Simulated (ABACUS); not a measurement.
## Ta: band-structure run

- system: Ta (Im-3m, 1 atom in the cell)
- method: Kohn-Sham DFT of a periodic cell, BLYP, PseudoDojo NC SR 0.5 PBE stringent, no spin polarisation (ABACUS 3.10.1)

The structure derives from an entry of the Crystallography Open Database. It belongs to a series of runs on one base structure; here: bands on the converged density.

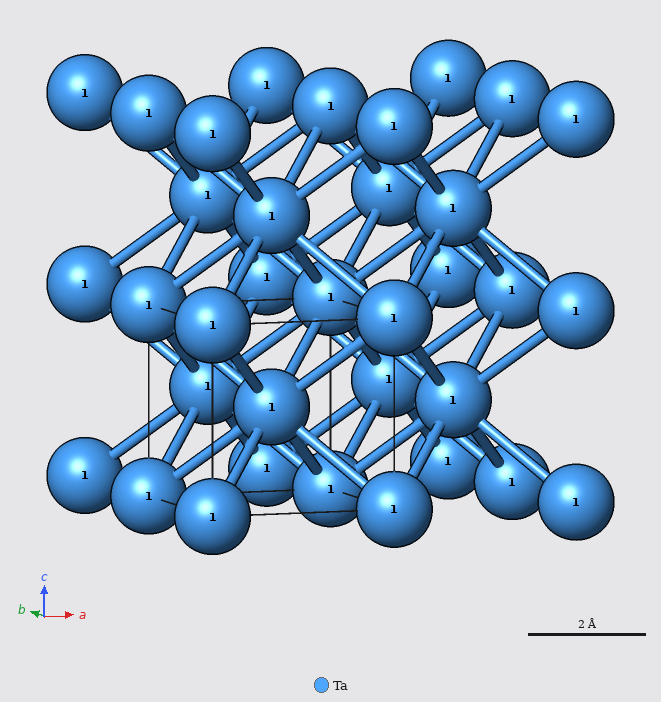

*The structure as given in the input (ball-and-stick view of the cell 2 times as large as that of the calculation, set on its symmetry axes, repeated 2 × 2 × 2, seen slightly off an axis; atoms are numbered from 1 in the order of the input).*

Near neighbours in the crystal (not all of them lie inside the picture): Ta has 8 Ta at 2.86 Å.

Input:
```
INPUT_PARAMETERS
suffix              Ta
calculation         nscf
basis_type          lcao
pseudo_dir          ./
orbital_dir         ./
symmetry            -1
dft_functional      GGA_X_B88+GGA_C_LYP
ecutwfc             132.0
pseudo_rcut         10
nspin               1
nbands              24
ks_solver           genelpa
smearing_method     fd
smearing_sigma      0.00367493
scf_thr             1e-07
scf_nmax            100
mixing_type         broyden
mixing_beta         0.7
init_chg            file
out_band            1
```

File STRU:
```
ATOMIC_SPECIES
Ta 180.9479 Ta.upf

NUMERICAL_ORBITAL
Ta_confined-atom_7au_3s2p2d2f.orb

LATTICE_CONSTANT
1.8897261246

LATTICE_VECTORS
1.6512800000 1.6512800000 1.6512800000
-1.6512800000 1.6512800000 1.6512800000
-1.6512800000 -1.6512800000 1.6512800000

ATOMIC_POSITIONS
Direct

Ta
0.0
1
0.0000000000 0.0000000000 0.0000000000 1 1 1
```

File KPT:
```
K_POINTS
8
Line
0.00000000 0.00000000 0.00000000 10 // G
-0.50000000 -0.50000000 -0.50000000 10 // H
0.00000000 0.00000000 -0.50000000 10 // N
0.00000000 0.00000000 0.00000000 10 // G
-0.25000000 0.25000000 -0.25000000 10 // P
-0.50000000 -0.50000000 -0.50000000 1 // H
-0.25000000 0.25000000 -0.25000000 10 // P
0.00000000 0.00000000 -0.50000000 1 // N
```

Run on 4 threads of AMD EPYC (Zen 5), 16 GiB of memory available, shared host.

Launched with:
```bash
OMP_NUM_THREADS=1 mpirun -np 4 abacus > log
```

The program's output:
```
ABACUS v3.10.1

               Atomic-orbital Based Ab-initio Computation at UStc

 ------------------------------------------------------------------------------------

 READING GENERAL INFORMATION
                           global_out_dir = OUT.Ta/
                           global_in_card = INPUT
                               pseudo_dir = ./
                              orbital_dir = ./
                                    DSIZE = 4
                                    GSIZE = 1

 READING UNITCELL INFORMATION
                                    ntype = 1
                  lattice constant (Bohr) = 1.88973
              lattice constant (Angstrom) = 1

 READING ATOM TYPE 1
                               atom label = Ta
                      L=0, number of zeta = 3
                      L=1, number of zeta = 2
                      L=2, number of zeta = 2
                      L=3, number of zeta = 2
             number of atom for this type = 1

                        TOTAL ATOM NUMBER = 1
DIRECT COORDINATES
    atom                   x                   y                   z     mag                  vx                  vy                  vz
taud_Ta1            0.0000000000        0.0000000000        0.0000000000  0.0000        0.0000000000        0.0000000000        0.0000000000

                          Volume (Bohr^3) = 121.54
                             Volume (A^3) = 18.0103

 Lattice vectors: (Cartesian coordinate: in unit of a_0)
             +1.65128            +1.65128            +1.65128
             -1.65128            +1.65128            +1.65128
             -1.65128            -1.65128            +1.65128
 Reciprocal vectors: (Cartesian coordinate: in unit of 2 pi/a_0)
            +0.302795                  -0           +0.302795
            -0.302795           +0.302795                  -0
                   +0           -0.302795           +0.302795
 The esolver type has been set to : ksdft_lcao

                PAO radial cut off (Bohr) = 10

 Read in pseudopotential file is Ta.upf
                     pseudopotential type = NC
          exchange-correlation functional = PBE
                 nonlocal core correction = 1
                        valence electrons = 27
                                     lmax = 3
                           number of zeta = 5
                     number of projectors = 8
                           L of projector = 0
                           L of projector = 0
                           L of projector = 1
                           L of projector = 1
                           L of projector = 2
                           L of projector = 2
                           L of projector = 3
                           L of projector = 3
 XC functional updated to : GGA_X_B88+GGA_C_LYP
          exchange-correlation functional = GGA_X_B88+GGA_C_LYP
     initial pseudo atomic orbital number = 17

 SETUP THE ELECTRONS NUMBER
            electron number of element Ta = 27
      total electron number of element Ta = 27
            AUTOSET number of electrons:  = 27
                           occupied bands = 14
                                   NLOCAL = 33
                                   NBANDS = 24
                                   NBANDS = 24
                                   NLOCAL = 33

%%%%%%%%%%%%%%%%%%%%%%%%%%%%%%%%%%%%%%%%%%%%%%%%%%%%%%%%%%%%%%%%%%%%%%%%%%%%%%%%%%%%%%%%%%%%%%%%%%%%%%%%%%
 Warning: the number of valence electrons in pseudopotential > 5 for Ta: [Xe] 4f14 5d3 6s2
 Pseudopotentials with additional electrons can yield (more) accurate outcomes, but may be less efficient.
 If you're confident that your chosen pseudopotential is appropriate, you can safely ignore this warning.
%%%%%%%%%%%%%%%%%%%%%%%%%%%%%%%%%%%%%%%%%%%%%%%%%%%%%%%%%%%%%%%%%%%%%%%%%%%%%%%%%%%%%%%%%%%%%%%%%%%%%%%%%%

 SETUP THE PLANE WAVE BASIS
 energy cutoff for charge/potential (unit:Ry) = 528
            fft grid for charge/potential = [ 40, 40, 40 ]
                        fft grid division = [ 5, 5, 5 ]
        big fft grid for charge/potential = [ 8, 8, 8 ]
                                     nbxx = 128
                                     nrxx = 16000

 SETUP PLANE WAVES FOR CHARGE/POTENTIAL
                    number of plane waves = 24883
                         number of sticks = 1151

 PARALLEL PW FOR CHARGE/POTENTIAL
     PROC   COLUMNS(POT)             PW
        1            288           6222
        2            287           6219
        3            288           6221
        4            288           6221
 --------------- sum -------------------
        4           1151          24883
                            number of |g| = 236
                                  max |g| = 47.6762
                                  min |g| = 0.18337

----------- Double Check Mixing Parameters Begin ------------
mixing_type: broyden
mixing_beta: 0.7
mixing_gg0: 1
mixing_gg0_min: 0.1
mixing_ndim: 8
----------- Double Check Mixing Parameters End ------------

 SETUP K-POINTS
                                    nspin = 1
                                   nkstot = 62
K-POINTS DIRECT COORDINATES
 KPOINTS    DIRECT_X    DIRECT_Y    DIRECT_Z  WEIGHT
       1  0.00000000  0.00000000  0.00000000  1.0000
       2 -0.05000000 -0.05000000 -0.05000000  1.0000
       3 -0.10000000 -0.10000000 -0.10000000  1.0000
       4 -0.15000000 -0.15000000 -0.15000000  1.0000
       5 -0.20000000 -0.20000000 -0.20000000  1.0000
       6 -0.25000000 -0.25000000 -0.25000000  1.0000
       7 -0.30000000 -0.30000000 -0.30000000  1.0000
       8 -0.35000000 -0.35000000 -0.35000000  1.0000
       9 -0.40000000 -0.40000000 -0.40000000  1.0000
      10 -0.45000000 -0.45000000 -0.45000000  1.0000
      11 -0.50000000 -0.50000000 -0.50000000  1.0000
      12 -0.45000000 -0.45000000 -0.50000000  1.0000
      13 -0.40000000 -0.40000000 -0.50000000  1.0000
      14 -0.35000000 -0.35000000 -0.50000000  1.0000
      15 -0.30000000 -0.30000000 -0.50000000  1.0000
      16 -0.25000000 -0.25000000 -0.50000000  1.0000
      17 -0.20000000 -0.20000000 -0.50000000  1.0000
      18 -0.15000000 -0.15000000 -0.50000000  1.0000
      19 -0.10000000 -0.10000000 -0.50000000  1.0000
      20 -0.05000000 -0.05000000 -0.50000000  1.0000
      21  0.00000000  0.00000000 -0.50000000  1.0000
      22  0.00000000  0.00000000 -0.45000000  1.0000
      23  0.00000000  0.00000000 -0.40000000  1.0000
      24  0.00000000  0.00000000 -0.35000000  1.0000
      25  0.00000000  0.00000000 -0.30000000  1.0000
      26  0.00000000  0.00000000 -0.25000000  1.0000
      27  0.00000000  0.00000000 -0.20000000  1.0000
      28  0.00000000  0.00000000 -0.15000000  1.0000
      29  0.00000000  0.00000000 -0.10000000  1.0000
      30  0.00000000  0.00000000 -0.05000000  1.0000
[... 32 further k points ...]

           k-point number in this process = 62
       minimum distributed K point number = 62

[... K-POINTS CARTESIAN COORDINATES: 62 rows ...]

[... K-POINTS DIRECT COORDINATES: 62 rows ...]

 SETUP PLANE WAVES FOR WAVE FUNCTIONS
     energy cutoff for wavefunc (unit:Ry) = 132
              fft grid for wave functions = [ 40, 40, 40 ]
                    number of plane waves = 4093
                         number of sticks = 345

 PARALLEL PW FOR WAVE FUNCTIONS
     PROC   COLUMNS(POT)             PW
        1             86           1023
        2             86           1023
        3             86           1023
        4             87           1024
 --------------- sum -------------------
        4            345           4093

 SET NONLOCAL PSEUDOPOTENTIAL PROJECTORS
 max number of nonlocal projetors among all species is 8

 -------------------------------------------
 NONSELF-CONSISTENT
 -------------------------------------------

 SETUP SEARCHING RADIUS FOR PROGRAM TO SEARCH ADJACENT ATOMS
                  longest orb rcut (Bohr) = 7
   longest nonlocal projector rcut (Bohr) = 2.34
                     search radius (Bohr) = 18.7
              searching radius is (Bohr)) = 18.7
         searching radius unit is (Bohr)) = 1.89
                         PeriodicBoundary = 1
                        Radius(unit:lat0) = 9.89
                                   glayer = [ 6, 6, 6 ]
                             glayer_minus = [ 5, 5, 5 ]

Find the coordinate range of the input atom(unit:lat0).
                                  min_tau = [ -24.8, -24.8, -24.8 ]
                                  max_tau = [ 24.8, 24.8, 24.8 ]
                                BoxNumber = [ 11, 11, 11 ]

 SETUP EXTENDED REAL SPACE GRID FOR GRID INTEGRATION
                          real space grid = [ 40, 40, 40 ]
                 big cell numbers in grid = [ 8, 8, 8 ]
             meshcell numbers in big cell = [ 5, 5, 5 ]
                        extended fft grid = [ 13, 13, 13 ]
                dimension of extened grid = [ 35, 35, 35 ]
                            UnitCellTotal = 125
              Atom number in sub-FFT-grid = 1
    Local orbitals number in sub-FFT-grid = 33
                                ParaV.nnr = 43061
                                 init_chg = file
 try to read charge from file
 Read in the charge density: OUT.Ta//Ta-CHARGE-DENSITY.restart

 LCAO ALGORITHM --------------- ION=   1  ELEC=   1--------------------------------
[... levels at 62 k points of this process ...]

 Density error is 0.00000000000
----------------------------------------------------------
     Energy           Rydberg                 eV
----------------------------------------------------------
 E_KohnSham     -647.5664401722      -8810.5934199175
 E_KS(sigma->0) -647.5657005676      -8810.5833570808
 E_Harris       -647.5664401722      -8810.5934199175
 E_band         2.4315434441         33.0828457741
 E_one_elec     -310.5500824490      -4225.2506356757
 E_Hartree      192.1752591010       2614.6785384004
 E_xc           -104.0933134978      -1416.2621872701
 E_Ewald        -425.0968241173      -5783.7390096986
 E_entropy(-TS) -0.0014792092        -0.0201256734
 E_descf        0.0000000000         0.0000000000
 E_exx          0.0000000000         0.0000000000
 E_Fermi        1.8058067346         24.5692610777
----------------------------------------------------------

 charge density convergence is achieved
 final etot is -8810.5934199 eV
 EFERMI = 24.569261078 eV

 STATE ENERGY(eV) AND OCCUPATIONS    NSPIN == 1
 1/62 kpoint (Cartesian) = 0.0000 0.0000 0.0000 (774 pws)
       1       -43.7909      0.0322581
       2       -9.40974      0.0322581
       3       -9.40974      0.0322581
       4       -9.40974      0.0322581
       5        5.04428      0.0322581
       6        5.04428      0.0322581
       7        5.04428      0.0322581
       8        5.07598      0.0322581
       9        5.07598      0.0322581
      10        5.07598      0.0322581
      11        5.07660      0.0322581
      12        16.2023      0.0322581
      13        24.5921      0.0125100
      14        24.5921      0.0125100
      15        24.5921      0.0125100
      16        27.8551    9.28677e-31
      17        27.8551    9.28677e-31
      18        38.8657        0.00000
      19        38.8657        0.00000
      20        38.8657        0.00000
      21        52.2777        0.00000
      22        52.2777        0.00000
      23        52.2777        0.00000
      24        54.5277        0.00000

 2/62 kpoint (Cartesian) = 0.0000 0.0000 -0.030280 (769 pws)
       1       -43.7855      0.0322581
       2       -9.45142      0.0322581
       3       -9.42856      0.0322581
       4       -9.42856      0.0322581
       5        5.04321      0.0322581
       6        5.04638      0.0322581
       7        5.04638      0.0322581
       8        5.07259      0.0322581
       9        5.07712      0.0322581
      10        5.07712      0.0322581
      11        5.07725      0.0322581
      12        16.4251      0.0322581
      13        24.5640      0.0169708
      14        24.5640      0.0169708
      15        24.6951     0.00241119
      16        27.5011    1.10446e-27
      17        27.9898    6.28468e-32
      18        39.2612        0.00000
      19        39.2612        0.00000
      20        39.2742        0.00000
      21        48.8402        0.00000
      22        52.1099        0.00000
      23        52.1099        0.00000
      24        54.9133        0.00000

 3/62 kpoint (Cartesian) = 0.0000 0.0000 -0.060559 (776 pws)
       1       -43.7702      0.0322581
       2       -9.56509      0.0322581
       3       -9.48347      0.0322581
       4       -9.48347      0.0322581
       5        5.04094      0.0322581
       6        5.05170      0.0322581
       7        5.05170      0.0322581
       8        5.06357      0.0322581
       9        5.07881      0.0322581
      10        5.08009      0.0322581
      11        5.08009      0.0322581
      12        17.0667      0.0322581
      13        24.5174      0.0238179
      14        24.5174      0.0238179
      15        25.0023    5.58996e-06
      16        26.5934    8.44902e-20
      17        28.3351    6.29063e-35
      18        40.3022        0.00000
      19        40.3869        0.00000
      20        40.3869        0.00000
      21        45.2100        0.00000
      22        51.4294        0.00000
      23        51.4294        0.00000
      24        56.3266        0.00000

 4/62 kpoint (Cartesian) = 0.0000 0.0000 -0.090839 (781 pws)
       1       -43.7467      0.0322581
       2       -9.72163      0.0322581
       3       -9.56990      0.0322581
       4       -9.56990      0.0322581
       5        5.03992      0.0322581
       6        5.05180      0.0322581
       7        5.05869      0.0322581
       8        5.05869      0.0322581
       9        5.08062      0.0322581
      10        5.08327      0.0322581
      11        5.08327      0.0322581
      12        18.0462      0.0322581
      13        24.5436      0.0201743
      14        24.5436      0.0201743
      15        25.4176    1.38095e-09
      16        25.5062    2.34459e-10
      17        28.7258    2.54288e-38
      18        41.5730        0.00000
      19        41.6382        0.00000
      20        42.0636        0.00000
      21        42.0636        0.00000
      22        49.9414        0.00000
      23        49.9414        0.00000
      24        58.8118        0.00000

 5/62 kpoint (Cartesian) = 0.0000 0.0000 -0.12112 (786 pws)
       1       -43.7180      0.0322581
       2       -9.88560      0.0322581
       3       -9.68010      0.0322581
       4       -9.68010      0.0322581
       5        5.04078      0.0322581
       6        5.04301      0.0322581
       7        5.06690      0.0322581
       8        5.06690      0.0322581
       9        5.08244      0.0322581
      10        5.08473      0.0322581
      11        5.08473      0.0322581
      12        19.2264      0.0322581
      13        24.1934      0.0322406
      14        24.7363     0.00110400
      15        24.7363     0.00110400
      16        26.1889    2.76024e-16
      17        28.9724    1.83251e-40
      18        39.4077        0.00000
      19        42.8324        0.00000
      20        43.7729        0.00000
      21        43.7729        0.00000
      22        48.2087        0.00000
      23        48.2087        0.00000
      24        56.9820        0.00000

 6/62 kpoint (Cartesian) = 0.0000 0.0000 -0.15140 (775 pws)
       1       -43.6875      0.0322581
       2       -10.0267      0.0322581
       3       -9.80375      0.0322581
       4       -9.80375      0.0322581
       5        5.03464      0.0322581
       6        5.05223      0.0322581
       7        5.07653      0.0322581
       8        5.07653      0.0322581
       9        5.08429      0.0322581
      10        5.08429      0.0322581
      11        5.08478      0.0322581
      12        20.3857      0.0322581
      13        23.0514      0.0322581
      14        25.1606    2.35629e-07
      15        25.1606    2.35629e-07
      16        27.0179    1.73636e-23
      17        28.8505    2.10012e-39
      18        38.8189        0.00000
      19        43.3865        0.00000
      20        43.3865        0.00000
      21        43.9865        0.00000
      22        48.8298        0.00000
      23        48.8298        0.00000
      24        54.4049        0.00000

[... levels at 56 further k points ...]

 --------------------------------------------
 !FINAL_ETOT_IS -8810.593419917474 eV
 --------------------------------------------

 Output bands in file: OUT.Ta/BANDS_1.dat
```

Standard output:
```
ABACUS v3.10.1

               Atomic-orbital Based Ab-initio Computation at UStc

 dft_functional readin is: GGA_X_B88+GGA_C_LYP
 dft_functional in pseudopot file is: PBE
 Please make sure this is what you need

%%%%%%%%%%%%%%%%%%%%%%%%%%%%%%%%%%%%%%%%%%%%%%%%%%%%%%%%%%%%%%%%%%%%%%%%%%%%%%%%%%%%%%%%%%%%%%%%%%%%%%%%%
 Warning: the number of valence electrons in pseudopotential > 5 for Ta: [Xe] 4f14 5d3 6s2
 Pseudopotentials with additional electrons can yield (more) accurate outcomes, but may be less efficient.
 If you're confident that your chosen pseudopotential is appropriate, you can safely ignore this warning.
%%%%%%%%%%%%%%%%%%%%%%%%%%%%%%%%%%%%%%%%%%%%%%%%%%%%%%%%%%%%%%%%%%%%%%%%%%%%%%%%%%%%%%%%%%%%%%%%%%%%%%%%%

 UNIFORM GRID DIM        : 40 * 40 * 40
 UNIFORM GRID DIM(BIG)   : 8 * 8 * 8
func,idGGA_X_B88 106
func,idGGA_C_LYP 131
 ---------------------------------------------------------
 ---------------------------------------------------------
 SPIN    KPOINTS         PROCESSORS  THREADS     NBASE
 1       62              4           4           33
 ---------------------------------------------------------
 Use Systematically Improvable Atomic bases
 ---------------------------------------------------------
 ELEMENT ORBITALS        NBASE       NATOM       XC
 Ta      3s2p2d2f-7au    33          1
 ---------------------------------------------------------
 Initial plane wave basis and FFT box
 ---------------------------------------------------------
 -------------------------------------------
 NONSELF-CONSISTENT :
 -------------------------------------------
 START CHARGE      : file
 ITER       ETOT/eV          EDIFF/eV         DRHO     TIME/s
 GE1     -8.81059342e+03   0.00000000e+00   0.0000e+00   0.26
```

Key numbers:

| quantity | value |
| --- | --- |
| outcome | converged |
| space group (tolerance 0.01 Å) | Im-3m (229) |
| electrons treated | 27 |
| Fermi energy of the self-consistent step | 23.991 eV |
| wall time | 0.52 s (CPU time 1.9 s) |
| peak memory | 0.36 GiB |

Points of doubt noted for this run: home made orbitals. Spin–orbit coupling is left out, which matters for Ta.
